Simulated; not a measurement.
# SiO2: the cost of one run

Method: DFT r2SCAN, scalar-relativistic, plane waves, PAW.

2 further runs of the same task are left out: 2 set aside as unsound or not needed.

**1. The starting structure**

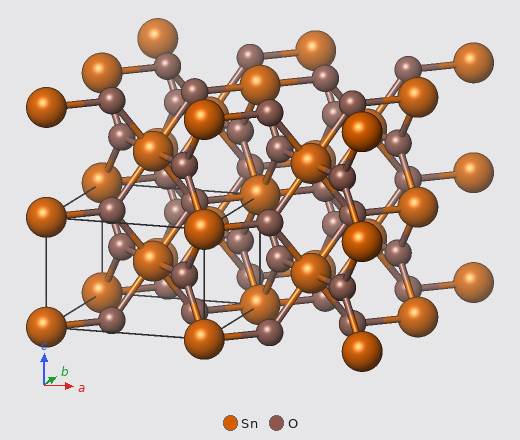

Start, viewed slightly off an axis; tin orange, oxygen brown. 2×2×2 cells are drawn. Atoms on the faces are drawn again on the opposite ones.

As a file:

```
CELL_PARAMETERS angstrom
4.75982 0.00000 0.00000
0.00000 4.76006 0.00000
0.00000 0.00000 3.20071
ATOMIC_POSITIONS crystal
Sn 0.50000 0.50000 0.50000
Sn 0.00000 0.00000 0.00000
O 0.30586 0.30596 0.00000
O 0.80586 0.19404 0.50000
O 0.19414 0.80596 0.50000
O 0.69414 0.69404 0.00000
```

It goes back to an entry of the Materials Project, which need not be the stable form.

This cell was relaxed beforehand with the same method: volume 12.09 Å³/atom, gap on the mesh 1.77 eV.

**2. The substitution Sn → Si**

The start of SiO2: fractional positions of relaxed SnO2, cell scaled by 0.935, a guess from tabulated radii.

**3. Quick check of gap, pressure and forces (SiO2)**

input.yaml

```yaml
crystal:
  lattice:
    - [4.449089818, 0.0, 0.0]
    - [0.0, 4.4493136969, 0.0]
    - [0.0, 0.0, 2.9917634089]
  atoms:
    - { symbol: Si, position: [0.5, 0.5, 0.5] }
    - { symbol: Si, position: [0.0, 0.0, 0.0] }
    - { symbol: O, position: [0.3058623572, 0.3059582262, 0.0] }
    - { symbol: O, position: [0.8058623572, 0.1940417738, 0.5] }
    - { symbol: O, position: [0.1941376428, 0.8059582262, 0.5] }
    - { symbol: O, position: [0.6941376428, 0.6940417738, 0.0] }
basis:
  ecutwfc: 500
kpoints:
  mp_grid: { grid: [4, 4, 6] }
hamiltonian:
  xc: r2scan
scf:
  occupations: { method: gaussian, width: 0.1 }
output:
  forces: true
  stress: true
  eigenvalues: true
```

Started as:

```
$ dft run input.yaml --threads 1 --pin off --max-ram 2560MiB --backend cpu --events-out ev --progress --plain --runs-dir out
```

Q: Estimate wall time and peak memory on 1 thread of Intel Xeon Platinum 8259CL at 2.50GHz (Skylake/Cascade Lake), shared host.

About 12 s, with a peak of 0.53 GiB.
